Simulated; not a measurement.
## Charge state −1 of H_i (8-fold void) in Be2C (Fm-3m)

Aim: the structure, spin and electronic states of H_i (8-fold void) in Be2C (Fm-3m) with charge −1. The model is a cell of 81 host atoms with 1 H put in.

Main program and level: unnamed code; plane-wave PAW DFT, PBE; relaxation and single points of a defect supercell at fixed charge in a uniform background.

### Step 1. The structure

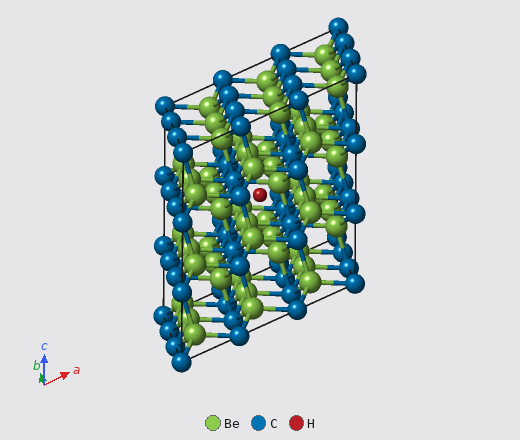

Start, viewed slightly off an axis; beryllium green, carbon blue, hydrogen red. Some periodic images of atoms are drawn too.

The cell holds 82 atoms: 54 Be, 27 C and 1 H. Cell: a = 9.182 Å, b = 9.182 Å, c = 9.182 Å, α = 60.0°, β = 60.0°, γ = 60.0°. It derives from Be2C (space group Fm-3m). Nearest the centre at fractional (0.167, 0.833, 0.833): H82 at 0.00 Å, Be22 at 1.87 Å, Be16 at 1.87 Å, Be26 at 1.87 Å, Be53 at 1.87 Å, Be20 at 1.87 Å, Be79 at 1.87 Å, Be25 at 1.87 Å. The cell carries charge −1.

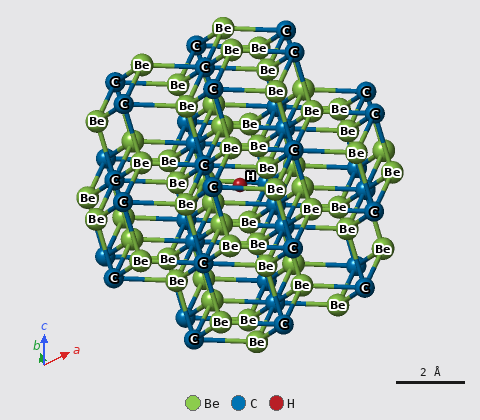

The atoms within 5 Å of the centre.

Structure file:

```xyz
82
Lattice="0.0000 6.4926 6.4926 6.4926 0.0000 6.4926 6.4926 6.4926 0.0000" Properties=species:S:1:pos:R:3 pbc="T T T"
Be    3.2463    3.2463    3.2463
Be    1.0821    1.0821    1.0821
C     0.0000    0.0000    0.0000
Be    5.4105    5.4105    3.2463
Be    3.2463    3.2463    1.0821
C     2.1642    2.1642    0.0000
Be    7.5747    7.5747    3.2463
Be    5.4105    5.4105    1.0821
C     4.3284    4.3284    0.0000
Be    5.4105    3.2463    5.4105
Be    3.2463    1.0821    3.2463
C     2.1642    0.0000    2.1642
Be    7.5747    5.4105    5.4105
Be    5.4105    3.2463    3.2463
C     4.3284    2.1642    2.1642
Be    9.7389    7.5747    5.4105
Be    7.5747    5.4105    3.2463
C     6.4926    4.3284    2.1642
Be    7.5747    3.2463    7.5747
Be    5.4105    1.0821    5.4105
C     4.3284    0.0000    4.3284
Be    9.7389    5.4105    7.5747
Be    7.5747    3.2463    5.4105
C     6.4926    2.1642    4.3284
Be   11.9031    7.5747    7.5747
Be    9.7389    5.4105    5.4105
C     8.6568    4.3284    4.3284
Be    3.2463    5.4105    5.4105
Be    1.0821    3.2463    3.2463
C     0.0000    2.1642    2.1642
Be    5.4105    7.5747    5.4105
Be    3.2463    5.4105    3.2463
C     2.1642    4.3284    2.1642
Be    7.5747    9.7389    5.4105
Be    5.4105    7.5747    3.2463
C     4.3284    6.4926    2.1642
Be    5.4105    5.4105    7.5747
Be    3.2463    3.2463    5.4105
C     2.1642    2.1642    4.3284
Be    7.5747    7.5747    7.5747
Be    5.4105    5.4105    5.4105
C     4.3284    4.3284    4.3284
Be    9.7389    9.7389    7.5747
Be    7.5747    7.5747    5.4105
C     6.4926    6.4926    4.3284
Be    7.5747    5.4105    9.7389
Be    5.4105    3.2463    7.5747
C     4.3284    2.1642    6.4926
Be    9.7389    7.5747    9.7389
Be    7.5747    5.4105    7.5747
C     6.4926    4.3284    6.4926
Be   11.9031    9.7389    9.7389
Be    9.7389    7.5747    7.5747
C     8.6568    6.4926    6.4926
Be    3.2463    7.5747    7.5747
Be    1.0821    5.4105    5.4105
C     0.0000    4.3284    4.3284
Be    5.4105    9.7389    7.5747
Be    3.2463    7.5747    5.4105
C     2.1642    6.4926    4.3284
Be    7.5747   11.9031    7.5747
Be    5.4105    9.7389    5.4105
C     4.3284    8.6568    4.3284
Be    5.4105    7.5747    9.7389
Be    3.2463    5.4105    7.5747
C     2.1642    4.3284    6.4926
Be    7.5747    9.7389    9.7389
Be    5.4105    7.5747    7.5747
C     4.3284    6.4926    6.4926
Be    9.7389   11.9031    9.7389
Be    7.5747    9.7389    7.5747
C     6.4926    8.6568    6.4926
Be    7.5747    7.5747   11.9031
Be    5.4105    5.4105    9.7389
C     4.3284    4.3284    8.6568
Be    9.7389    9.7389   11.9031
Be    7.5747    7.5747    9.7389
C     6.4926    6.4926    8.6568
Be   11.9031   11.9031   11.9031
Be    9.7389    9.7389    9.7389
C     8.6568    8.6568    8.6568
H    10.8210    6.4926    6.4926
```

The host's dielectric constants go in as inputs: 6.98 for the electrons alone, 14.93 with the ions, computed on the host (DFPT, PBE).

The cell's shortest repeat is 9.2 Å.

### Step 2. Relaxing the atoms, PBE

The atoms start from small random displacements, which break the site symmetry. Forces are taken at the zone centre alone. The cell holds 1 electron more than the neutral one, with a uniform background that keeps it neutral on the whole.

Input file qm1.relax/input.yaml:

```yaml
crystal:
  lattice:
    - [0.0, 2.16419706, 2.16419706]
    - [2.16419706, 0.0, 2.16419706]
    - [2.16419706, 2.16419706, 0.0]
  atoms:
    - { symbol: Be, position: [0.75, 0.75, 0.75] }
    - { symbol: Be, position: [0.25, 0.25, 0.25] }
    - { symbol: C, position: [0.0, 0.0, 0.0] }
  supercell: [3, 3, 3]
  defects:
    - { interstitial: { symbol: H, position: [0.166667, 0.833333, 0.833333] } }
total_charge: -1
basis:
  ecutwfc: 420
  xc_grid: 2
hamiltonian:
  xc: pbe
kpoints:
  mp_grid: { grid: [1, 1, 1] }
scf:
  occupations: { method: fixed }
  max_iter: 60
output:
  forces: true
  charged_corrections: { epsilon: 6.98, static_epsilon: 14.93 }
relax:
  f_tol: 0.02
  max_steps: 80
  random_displacement: { seed: 8766 }
checkpoint:
  write: "../qm1.relax.run"
  compress: false
  write_wavefunctions: true
  write_every: 100000
```

The run is started by

```
$ dft run input.yaml --threads 2 --pin off --max-ram 3768MiB --backend cpu --events-out ev --progress --plain --runs-dir out
```

Numbers of over 12 decimals in the logs are rounded to 6 here.

Output:

```text
[... repeated set-up lines and file paths are left out, and long positions are rounded to six places ...]
Engine: dft, aarch64-unknown-linux-gnu
Pseudopotentials: kind: paw
Pseudopotential: Be, paw, valence charge 2, recommended cutoff 420 eV (normal), Be.paw
Pseudopotential: C, paw, valence charge 4, recommended cutoff 420 eV (normal), C.paw
Pseudopotential: H, paw, valence charge 1, recommended cutoff 420 eV (normal), H.paw
Functional definition: PBE
  parameter kappa = 0.804
  parameter beta = 0.066725
  exchange = pbe_x(kappa = kappa, mu = beta*pi^2/3)
  correlation = pbe_c(beta = beta)
Crystal: 82 atoms, lattice volume = 547.374 Å³
Basis set: ecut = 420 eV, 10777 PW (Γ), exchange–correlation on 128×128×128 points (8 copies of the dense FFT grid, shifted against one another)
Bands: 191, of which v1, the nominal top of the filled ones, is band 109 counted from 1 (108 counted from 0)
Symmetry: 1 space group operations
k-points: 1
Non-local potential: Be, projectors of the file, l = 0: 2, l = 1: 2, l = 2: 1
Non-local potential: C, projectors of the file, l = 0: 2, l = 1: 2, l = 2: 1
Non-local potential: H, projectors of the file, l = 0: 2, l = 1: 1
PAW form: soft (Blöchl's): semilocal exchange-correlation on the pseudo side does not see the compensation charge
PAW one-centre angular grid: Be, 110 points (default); XC on 64 Gauss nodes
PAW one-centre angular grid: C, 110 points (default); XC on 64 Gauss nodes
PAW one-centre angular grid: H, 110 points (default); XC on 64 Gauss nodes
Initial density: superposition of atomic densities (neutral atoms scaled as one to the charged cell's electrons: chi_scale 0, normalization atom), corrected by the library's trained network
Initial wavefunctions: pseudopotential atomic-orbital guess
Functional: x = pbe(κ = 0.804, μ = 0.219515), c = pbe(β = 0.066725)
SCF iter   1: F=—  HF=-11792.085510 eV  |F-HF|=—  |Δ(HF+E_count)|=         —  Δρ=1.51e-2  dr2=2.66e0  ethr=1.77e-3  ⟨swp⟩=6.0  Hψ=824  notcnv=0  defer=80
preconditioner: auto → Resta (q_TF=auto, 2.340 Å⁻¹)  ε∞=3.9  [insulator: Δε(μ)=2.082 eV  Ē_g=13.764 eV  n_scr=112 (ndim 8)  ℏωp=23.4 eV  f_vac=0.000  ε∞_Penn≈3.9]
SCF iter   2: F=—  HF=-11791.430951 eV  |F-HF|=—  |Δ(HF+E_count)|=   6.55e-1  Δρ=5.24e-3  dr2=2.47e-1  ethr=1.22e-3  ⟨swp⟩=2.0  Hψ=205  notcnv=0  defer=80
SCF iter   3: F=—  HF=-11791.357982 eV  |F-HF|=—  |Δ(HF+E_count)|=   7.30e-2  Δρ=1.39e-3  dr2=1.23e-2  ethr=1.13e-4  ⟨swp⟩=2.0  Hψ=283  notcnv=0  defer=80
SCF iter   4: F=—  HF=-11791.355843 eV  |F-HF|=—  |Δ(HF+E_count)|=   2.14e-3  Δρ=4.09e-4  dr2=9.12e-4  ethr=5.64e-6  ⟨swp⟩=2.0  Hψ=224  notcnv=0  defer=80
SCF iter   5: F=—  HF=-11791.356143 eV  |F-HF|=—  |Δ(HF+E_count)|=   3.00e-4  Δρ=1.05e-4  dr2=5.89e-5  ethr=4.18e-7  ⟨swp⟩=3.0  Hψ=197  notcnv=0  defer=80
SCF iter   6: F=-11791.356150 eV  HF=-11791.356153 eV  |F-HF|=2.30e-6  |Δ(HF+E_count)|=   1.02e-5  Δρ=2.53e-5  dr2=5.21e-6  ethr=4.59e-9  ⟨swp⟩=5.0  Hψ=498  notcnv=0
SCF 1 converged in 6 iterations: F = -11791.356150 eV  dr2 = 5.21e-6
  greatest PAW one-centre occupation: 0.624 electrons in one spin orbital (limit 2), on the C atom at site 53 (counted from 0), in its partial waves of l = 0
relax step   1: F+E_penalty+E_count = -11791.35615044 eV  Δ(F+E_penalty+E_count) = +0.000e0 eV  max|allowed force component| = 2.699e0 eV/Å  Δτ_max = 0.0000 Å  (6 SCF iters, dr2 threshold 1.00e-5 eV, accepted)
[... the SCF cycles and remarks between the steps are left out from here to the last step ...]
relax step   2: F+E_penalty+E_count = -11794.45820655 eV  Δ(F+E_penalty+E_count) = -3.102e0 eV  max|allowed force component| = 1.149e0 eV/Å  Δτ_max = 0.0804 Å  (5 SCF iters, dr2 threshold 1.00e-4 eV, accepted)
relax step   3: F+E_penalty+E_count = -11795.73929128 eV  Δ(F+E_penalty+E_count) = -1.281e0 eV  max|allowed force component| = 1.026e-1 eV/Å  Δτ_max = 0.0794 Å  (5 SCF iters, dr2 threshold 8.25e-5 eV, accepted)
relax step   4: F+E_penalty+E_count = -11795.74713285 eV  Δ(F+E_penalty+E_count) = -7.842e-3 eV  max|allowed force component| = 1.032e-2 eV/Å  Δτ_max = 0.0238 Å  (5 SCF iters, dr2 threshold 6.58e-7 eV, accepted)
iter 1 solved again at ethr=5.09e-11 eV; its pass at ethr=3.10e-3 eV (dr2=1.11e-7 eV) is discarded
SCF iter   1: F=—  HF=-11795.747158 eV  |F-HF|=—  |Δ(HF+E_count)|=         —  Δρ=4.82e-6  dr2=1.13e-7  ethr=5.09e-11  ⟨swp⟩=1.0  Hψ=444  notcnv=0  defer=77
SCF iter   2: F=-11795.747133 eV  HF=-11795.747133 eV  |F-HF|=2.68e-9  |Δ(HF+E_count)|=   2.53e-5  Δρ=2.70e-6  dr2=3.46e-8  ethr=4.59e-11  ⟨swp⟩=2.0  Hψ=518  notcnv=0
SCF 5 converged in 2 iterations: F = -11795.747133 eV  dr2 = 3.46e-8
relax step   5: F+E_penalty+E_count = -11795.74713286 eV  Δ(F+E_penalty+E_count) = -8.775e-9 eV  max|allowed force component| = 1.032e-2 eV/Å  Δτ_max = 0.0000 Å  (2 SCF iters, accepted)
NSCF: frozen V_eff on 1 k-points
the band table was solved once a step of the walk had ended and its energy, with any forces and stress, was formed, with the checks that follow a solve (1130 applications of the Hamiltonian). They found nothing against the state; [...]
SCF converged after 2 iterations
Free energy (F): -11795.747133 eV
Harris-Foulkes:  -11795.747133 eV  (|F-HF|=2.68e-9)
Internal energy: -11795.747133 eV  (E = F + TS)
E sigma→0 (E₀):  -11795.747133 eV
Fermi energy:    9.734741 eV
--- Per-component energies (eV) ---
  E_band       = 725.495828
  E_kinetic    = 3730.131466
  E_local      = -2383.115713  (includes V_loc(G=0)·N_el)
  E_nonlocal   = 947.071700
  E_hartree    = 757.974080
  E_xc         = -2435.072691
  E_vxc        = -2824.172074  (∫ρ·V_xc dr)
  E_paw        = -5899.294853  (= ΣΔE_a)
  E_vpaw       = -260.366559  (= ΣTr[D̂ρ^β])
  E_aug_tail   = -0.001124  (compensation charges beyond the density's cutoff)
  E_ewald      = -6513.440000
  E_smearing   = -0.000000  (= −TS)
  E_closure    = -0.000000  (closes the sum)
  E_deformation_potential = -19.681155  (in the stress; not in F)
  Σ components = -11795.747133   (vs F -11795.747133, Δ=0.00e0)
--- Forces (eV/Å), atoms counted from 1 ---
  atom   1  Be     0.00173409    -0.00094606    -0.00179497
  atom   2  Be    -0.00173097    -0.00497515    -0.00224239
  [... 5 atoms left out ...]
  atom   8  Be    -0.00683051     0.01032307    -0.00806012
  [... 7 atoms left out ...]
  atom  16  Be     0.00658188    -0.00559589     0.00419769
  [... 3 atoms left out ...]
  atom  20  Be    -0.00605957    -0.00520564     0.00454692
  [... 1 atom left out ...]
  atom  22  Be     0.00760693     0.01000194    -0.00818757
  [... 2 atoms left out ...]
  atom  25  Be    -0.00682206    -0.00569718    -0.00671825
  atom  26  Be     0.00547151     0.00928327     0.00849210
  [... 26 atoms left out ...]
  atom  53  Be     0.00891008    -0.00640196    -0.00788024
  atom  54  C      0.00234644    -0.00035802     0.00060467
  [... 24 atoms left out ...]
  atom  79  Be    -0.00306499     0.00943322     0.00502340
  [... 2 atoms left out ...]
  atom  82  H     -0.00188651    -0.00168093     0.00200838
  max |Σ_I F_I| component: 3.97e-5 eV/Å
--- Charged-cell corrections in eV (Makov–Payne, q = -1.000 e, ε = 14.930) ---
  F (periodic)     = -11795.747133  (uncorrected; the corrections below are reported, never added to it)
  E_corr1          = +0.170271  (monopole, q²α_M/2εL)
  F Makov-Payne    = -11795.576862  (F + E_corr1; no measured alignment; for a localised charge, not one spread in a band: unchecked)
  no potential alignment in this run, which stands beside a crystal: run the host's input off dft write-host-input, and read the two finished runs by dft place-levels (neither reads a slab, a wire or a sheet, whose cell leaves a vacuum)
--- Band table (eV) ---
  k-point 0: bands = ["-5.4150", "-3.8918", "-3.7087", "-3.7086", [... 183 left out ...] "19.9897", "19.9897", "20.0679", "20.0682"]
--- Relaxed structure (5 steps of the walk, 5 accepted, 0 SCFs on fresh bases) ---
  F+E_penalty+E_count = -11795.74713286 eV   max|allowed force component| = 1.032e-2 eV/Å
  atoms:
    - { symbol: Be, position: [0.250296, 0.249511, 0.249019] }
    - { symbol: Be, position: [0.082737, 0.083334, 0.082916] }
    [... 5 atoms left out ...]
    - { symbol: Be, position: [0.085394, 0.076873, 0.751388] }
    [... 7 atoms left out ...]
    - { symbol: Be, position: [0.247825, 0.589699, 0.913783] }
    [... 3 atoms left out ...]
    - { symbol: Be, position: [0.085479, 0.751961, 0.076184] }
    [... 1 atom left out ...]
    - { symbol: Be, position: [0.247834, 0.914317, 0.589080] }
    [... 2 atoms left out ...]
    - { symbol: Be, position: [0.247797, 0.914279, 0.913801] }
    - { symbol: Be, position: [0.085381, 0.751905, 0.751445] }
    [... 26 atoms left out ...]
    - { symbol: Be, position: [0.410369, 0.751875, 0.751407] }
    - { symbol: C, position: [0.337336, 0.662430, 0.661999] }
    [... 24 atoms left out ...]
    - { symbol: Be, position: [0.923186, 0.914281, 0.913777] }
    [... 2 atoms left out ...]
    - { symbol: H, position: [0.166604, 0.832991, 0.832873] }
```

Wall time 21 s (2 threads of Arm Neoverse V2, shared host); peak memory 0.68 GiB.

The steps of the relaxation:

```csv
step,energy less that of the first step (eV),largest force component (eV/Å)
1,0.0000,2.6993
2,-3.1021,1.1487
3,-4.3831,0.1026
4,-4.3910,0.0103
5,-4.3910,0.0103
```

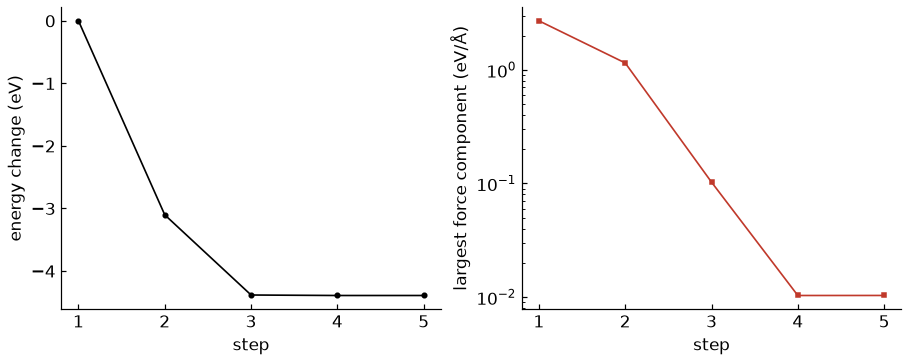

Energy and largest force along the relaxation.

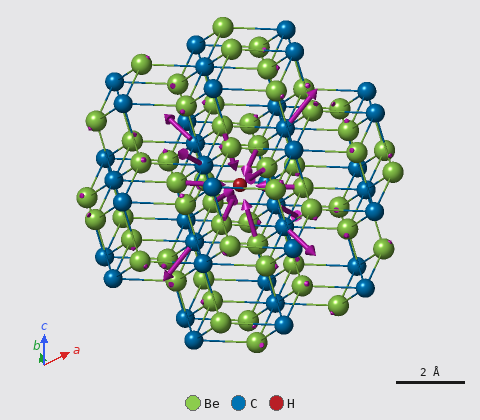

Displacements in the relaxation from the typed sites near the centre, exaggerated, the mean shift taken out; the longest in the cell stands for 0.05 Å.

The atoms that moved most (Å, from the sites as typed, ahead of the random displacement, the mean shift of all atoms taken out):

```csv
atom,dx,dy,dz,length
C48,0.000,0.053,0.000,0.053
C21,0.000,0.000,-0.052,0.052
C3,0.052,0.000,0.000,0.052
C54,-0.052,0.000,0.000,0.052
C9,0.000,-0.052,0.000,0.052
C36,0.000,0.000,0.052,0.052
Be16,0.028,-0.028,0.029,0.049
Be25,-0.028,-0.028,-0.028,0.049
```

The largest force component ends at 0.0103 eV/Å, within the tolerance of 0.02 eV/Å. The energy fell by 4.39 eV, counted from the randomly displaced start.

Neighbours of H82 at the end:

```csv
atom,distance (Å)
Be16,1.824
Be20,1.824
Be25,1.825
Be79,1.825
Be26,1.827
Be53,1.828
Be22,1.828
Be8,1.828
```

(Part 1 of 2 ends here.)

[Logs are printed without paths, hosts, clocks, repeated set-up lines and the standing remarks that a program may print on its own settings, such as how far it seeks lower states.]

[Hosts, paths, dates, database ids (printed as entryN), source tags and the programs' standing remarks are cut or masked in the printed files.]

[A defect's name tells the site on which it was built; relaxed atoms can leave that site.]

[For some hosts the program warned that the k-mesh of the response run may be too coarse for force constants and the static dielectric constant; such warnings are not shown here.]
